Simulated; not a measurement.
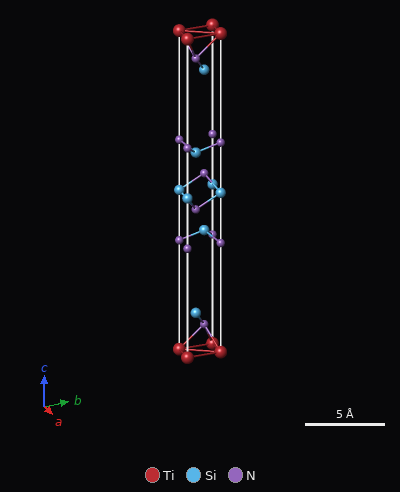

The structure as given in the input (ball-and-stick view of the cell of the calculation, seen slightly off an axis). An atom can appear more than once, as a periodic image.

Single-point calculation of TiSi5N6

The run: single-point calculation of TiSi5N6 (P-3m1, 12 atoms in the cell). Method and program: DFT, PBE, plane waves, PAW, no spin polarisation.

The structure was made by a generator, so it may or may not be a known phase.

## Input
```yaml
crystal:
  lattice:
    - [2.8020973497, 0.0, 0.0]
    - [-1.4010486748, 2.4266874887, 0.0]
    - [0.0, 0.0, 20.7898988088]
  atoms:
    - { symbol: Ti, position: [0.0, 0.0, 0.0] }
    - { symbol: Si, position: [0.6666666667, 0.3333333333, 0.6290208054] }
    - { symbol: Si, position: [0.0, 0.0, 0.5] }
    - { symbol: Si, position: [0.3333333333, 0.6666666667, 0.3709791946] }
    - { symbol: Si, position: [0.6666666667, 0.3333333333, 0.1256228478] }
    - { symbol: Si, position: [0.3333333333, 0.6666666667, 0.8743771522] }
    - { symbol: "N", position: [0.3333333333, 0.6666666667, 0.5495356229] }
    - { symbol: "N", position: [0.6666666667, 0.3333333333, 0.4504643771] }
    - { symbol: "N", position: [0.0, 0.0, 0.3422505759] }
    - { symbol: "N", position: [0.3333333333, 0.6666666667, 0.0756003432] }
    - { symbol: "N", position: [0.6666666667, 0.3333333333, 0.9243996568] }
    - { symbol: "N", position: [0.0, 0.0, 0.6577494241] }
basis:
  ecutwfc: 420
kpoints:
  mp_grid: { grid: [18, 18, 2] }
hamiltonian:
  xc: pbe
scf:
  occupations: { method: gaussian, width: 0.1 }
  lower_state_search: standard
output:
  forces: true
  eigenvalues: true
  stress: true
```

Machine: 1 thread of Intel Xeon @ 2.50GHz (Skylake/Cascade Lake), 189 GiB of memory available, shared host.

Launched with:
```bash
dft run input.yaml --threads 1 --pin off --max-ram 2560MiB --backend cpu --events-out ev --progress --plain --runs-dir out
```

## The program's output
```
Engine: dft, x86_64-unknown-linux-gnu
Pseudopotentials: kind: paw
Pseudopotential: Ti, paw, valence charge 12, recommended cutoff 420 eV (normal), Ti.paw
Pseudopotential: Si, paw, valence charge 4, recommended cutoff 420 eV (normal), Si.paw
Pseudopotential: N, paw, valence charge 5, recommended cutoff 420 eV (normal), N.paw
Functional definition: PBE
  parameter kappa = 0.804
  parameter beta = 0.06672455060314922
  exchange = pbe_x(kappa = kappa, mu = beta*pi^2/3)
  correlation = pbe_c(beta = beta)
Crystal: 12 atoms, lattice volume = 141.367 Å³
Basis set: ecut = 420 eV, 2793 PW (Γ), exchange–correlation on 40×40×288 points (8 copies of the dense FFT grid, shifted against one another)
Bands: 43, of which v1, the nominal top of the filled ones, is band 31 counted from 1 (30 counted from 0)
Symmetry: 12 space group operations
Space group: P-3m1 (ITA 164), of the structure as read, at distance tolerance 5.2e-5 Å
k-points: 74 of 648
Non-local potential: Ti, projectors of the file, l = 0: 3, l = 1: 2, l = 2: 3, l = 3: 1
Non-local potential: Si, projectors of the file, l = 0: 2, l = 1: 2, l = 2: 2
Non-local potential: N, projectors of the file, l = 0: 2, l = 1: 2, l = 2: 1
PAW form: soft (Blöchl's): semilocal exchange-correlation on the pseudo side does not see the compensation charge
PAW one-centre angular grid: Ti, 590 points (default); XC on 64 Gauss nodes
PAW one-centre angular grid: Si, 110 points (default); XC on 64 Gauss nodes
PAW one-centre angular grid: N, 110 points (default); XC on 64 Gauss nodes
Initial density: superposition of atomic densities (neutral atoms: chi_scale 0, normalization atom), corrected by the library's trained network
Initial wavefunctions: pseudopotential atomic-orbital guess
Functional: x = pbe(κ = 0.804, μ = 0.2195149727645171), c = pbe(β = 0.06672455060314922)
SCF iter   1: F=—  HF=-7987.840702 eV  |F-HF|=—  |Δ(HF+E_count)|=         —  Δρ=1.46e-2  dr2=1.59e0  ethr=1.77e-3  ⟨swp⟩=9.0  Hψ=18051  notcnv=0  defer=65
preconditioner: auto → LDOS  [metal: Δε(μ)=0.085 eV  Ē_g=11.567 eV  σ=0.100 eV  W_gap=0.39  n_scr=14 (ndim 8)  ℏωp=22.9 eV  f_vac=0.140  D(μ)=1.07/eV (n_scr^D=6)  β→1.0]
SCF iter   2: F=—  HF=-7988.326405 eV  |F-HF|=—  |Δ(HF+E_count)|=   4.86e-1  Δρ=2.80e-2  dr2=1.72e1  ethr=1.77e-3  ⟨swp⟩=3.6  Hψ=5942  notcnv=0  defer=397  recentre
SCF iter   3: F=—  HF=-7987.711091 eV  |F-HF|=—  |Δ(HF+E_count)|=   6.15e-1  Δρ=6.19e-3  dr2=2.99e-1  ethr=1.77e-3  ⟨swp⟩=2.9  Hψ=5668  notcnv=0  defer=258
SCF iter   4: F=—  HF=-7987.682495 eV  |F-HF|=—  |Δ(HF+E_count)|=   2.86e-2  Δρ=1.15e-3  dr2=6.82e-3  ethr=4.82e-4  ⟨swp⟩=2.1  Hψ=4351  notcnv=0  defer=333
SCF iter   5: F=—  HF=-7987.681734 eV  |F-HF|=—  |Δ(HF+E_count)|=   7.61e-4  Δρ=5.50e-4  dr2=3.52e-3  ethr=1.10e-5  ⟨swp⟩=2.1  Hψ=4550  notcnv=0  defer=328
SCF iter   6: F=—  HF=-7987.681522 eV  |F-HF|=—  |Δ(HF+E_count)|=   2.12e-4  Δρ=2.29e-4  dr2=6.89e-4  ethr=5.69e-6  ⟨swp⟩=2.0  Hψ=3365  notcnv=0  defer=328
SCF iter   7: F=—  HF=-7987.681493 eV  |F-HF|=—  |Δ(HF+E_count)|=   2.89e-5  Δρ=8.03e-5  dr2=1.19e-4  ethr=1.11e-6  ⟨swp⟩=1.5  Hψ=3072  notcnv=0  defer=323
SCF iter   8: F=—  HF=-7987.681487 eV  |F-HF|=—  |Δ(HF+E_count)|=   5.74e-6  Δρ=2.88e-5  dr2=1.14e-5  ethr=1.91e-7  ⟨swp⟩=1.6  Hψ=3379  notcnv=0  defer=323
SCF iter   9: F=—  HF=-7987.681421 eV  |F-HF|=—  |Δ(HF+E_count)|=   6.59e-5  Δρ=8.48e-6  dr2=5.31e-7  ethr=1.83e-8  ⟨swp⟩=1.7  Hψ=3650  notcnv=0  defer=323
SCF iter  10: F=-7987.681421 eV  HF=-7987.681421 eV  |F-HF|=9.41e-9  |Δ(HF+E_count)|=   1.76e-8  Δρ=2.57e-6  dr2=1.51e-8  ethr=1.61e-10  ⟨swp⟩=16.9  Hψ=17537  notcnv=0
SCF 1 converged in 10 iterations: F = -7987.681421 eV  dr2 = 1.51e-8
  greatest PAW one-centre occupation: 0.999 electrons in one spin orbital (limit 2), on the Ti atom at site 0 (counted from 0), in its partial waves of l = 0
```

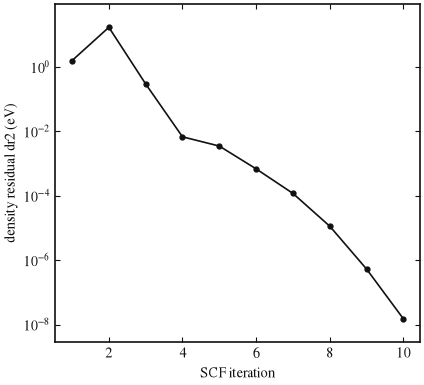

Convergence of the self-consistent field: density residual dr2 against the SCF iteration. The residual comes down, with one marked jump up, by a factor of about 10, at step 2.

```
SCF converged after 10 iterations
Free energy (F): -7987.681421 eV
Harris-Foulkes:  -7987.681421 eV  (|F-HF|=9.41e-9)
Internal energy: -7987.674106 eV  (E = F + TS)
E sigma→0 (E₀):  -7987.677763 eV
Entropy (-TS):   -0.007315 eV (-0.610 meV/atom)
Fermi energy:    9.712319 eV
--- Per-component energies (eV) ---
  E_band       = -167.172733
  E_kinetic    = 1298.050526
  E_local      = -6665.361103  (includes V_loc(G=0)·N_el)
  E_nonlocal   = 402.330530
  E_hartree    = 2963.517030
  E_xc         = -745.342925
  E_vxc        = -829.904416  (∫ρ·V_xc dr)
  E_paw        = -4375.624286  (= ΣΔE_a)
  E_vpaw       = -299.325345  (= ΣTr[D̂ρ^β])
  E_aug_tail   = 0.000755  (compensation charges beyond the density's cutoff)
  E_ewald      = -865.244632
  E_smearing   = -0.007315  (= −TS)
  E_closure    = -0.000000  (closes the sum)
  Σ components = -7987.681421   (vs F -7987.681421, Δ=0.00e0)
--- Forces (eV/Å), atoms counted from 1 ---
  atom   1  Ti    -0.00000000    -0.00000000     0.00000000
  atom   2  Si    -0.00000000    -0.00000000     0.00108601
  atom   3  Si     0.00000000    -0.00000000     0.00000000
  atom   4  Si     0.00000000     0.00000000    -0.00108601
  atom   5  Si     0.00000000     0.00000000     0.00216528
  atom   6  Si    -0.00000000    -0.00000000    -0.00216528
  atom   7  N      0.00000000     0.00000000     0.00018174
  atom   8  N     -0.00000000    -0.00000000    -0.00018174
  atom   9  N     -0.00000000    -0.00000000     0.00171241
  atom  10  N     -0.00000000    -0.00000000    -0.00507897
  atom  11  N      0.00000000     0.00000000     0.00507897
  atom  12  N      0.00000000     0.00000000    -0.00171241
  max |Σ_I F_I| component: 1.43e-16 eV/Å
--- Stress (GPa, compression-positive) ---
       -0.001704       0.000000      -0.000000
        0.000000      -0.001704      -0.000000
       -0.000000      -0.000000       0.042652
  P = ⅓ Tr σ = 0.0131 GPa (0.131 kbar)
--- Band table (eV; the first three rows and the last of 74) ---
  k-point 0: bands = ["-47.6659", "-24.0721", "-23.5612", "-23.5612", "-11.1722", "-10.2336", "-9.8208", "-9.4411", "-9.3066", "-6.8648", "-0.4535", "-0.0711", "0.5626", "2.5785", "5.1294", "5.6586", "5.7142", "5.7142", "5.7229", "5.7229", "5.7747", "5.7747", "6.3781", "6.3781", "6.6684", "6.6684", "6.8356", "7.4063", "7.4063", "7.4581", "8.9616", "10.3218", "10.3218", "11.8071", "11.8071", "12.5343", "13.0237", "13.3302", "13.8945", "14.4063", "14.9880", "15.4826", "15.6654"]
  k-point 1: bands = ["-47.6659", "-24.0721", "-23.5612", "-23.5612", "-11.1722", "-10.2336", "-9.8208", "-9.4411", "-9.3066", "-6.8647", "-0.4529", "-0.0723", "0.5638", "2.5772", "5.1585", "5.6086", "5.7143", "5.7143", "5.7228", "5.7228", "5.7747", "5.7747", "6.3781", "6.3781", "6.6684", "6.6684", "6.8974", "7.4062", "7.4062", "7.4130", "8.9671", "10.3218", "10.3218", "11.8071", "11.8071", "12.6239", "12.8314", "13.4505", "13.8849", "14.4215", "14.9649", "15.4346", "15.7146"]
  k-point 2: bands = ["-47.6619", "-24.0668", "-23.5859", "-23.5665", "-11.1105", "-10.1764", "-9.7632", "-9.3933", "-9.2530", "-6.8238", "-0.3851", "-0.0180", "0.5940", "2.5990", "5.1481", "5.3349", "5.4270", "5.5626", "5.6371", "5.6607", "5.7374", "5.8057", "6.0944", "6.3022", "6.3244", "6.5666", "6.8409", "7.2056", "7.4275", "7.5597", "9.0235", "10.2472", "10.3739", "11.7467", "11.8289", "12.7215", "13.2252", "13.5697", "14.0411", "14.5949", "15.1375", "15.5620", "15.6896"]
  k-point 73: bands = ["-47.5156", "-24.1030", "-24.1030", "-23.8712", "-6.7487", "-6.7414", "-6.6990", "-6.6990", "-6.2170", "-6.2170", "-0.4426", "-0.3978", "-0.3978", "0.0651", "0.0651", "0.5085", "0.5085", "0.9961", "1.4568", "2.2975", "2.2975", "2.5541", "3.2249", "3.2249", "5.7815", "5.7815", "6.2713", "6.8231", "8.2221", "8.2221", "9.7196", "10.2638", "10.4843", "10.4843", "11.7848", "11.7848", "11.9815", "11.9815", "12.0809", "14.1334", "14.1334", "14.6398", "16.6668"]
```

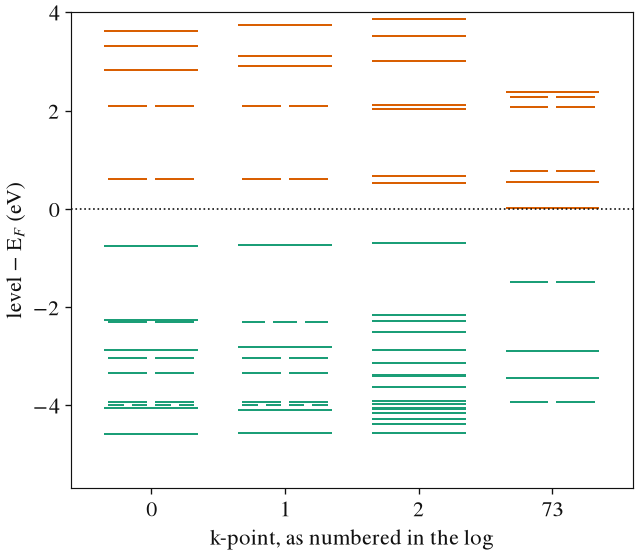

Kohn–Sham levels near the Fermi level (dotted) at the few k-points that the log prints; levels within 0.02 eV of each other stand side by side. The system is metallic on the full mesh.

## Key numbers

```csv
quantity,value
outcome,converged
space group (tolerance 0.01 Å),P-3m1 (164)
electrons treated,62
free energy,−7987.6814 eV
Fermi energy,9.712 eV
gap on the k-point mesh,none (metallic)
pressure,0.01 GPa
largest force (length of the vector),0.005 eV/Å
wall time,68 s
peak memory,0.63 GiB
```

## Notes

Settings chosen away from the usual ones: scf.lower_state_search set to standard.
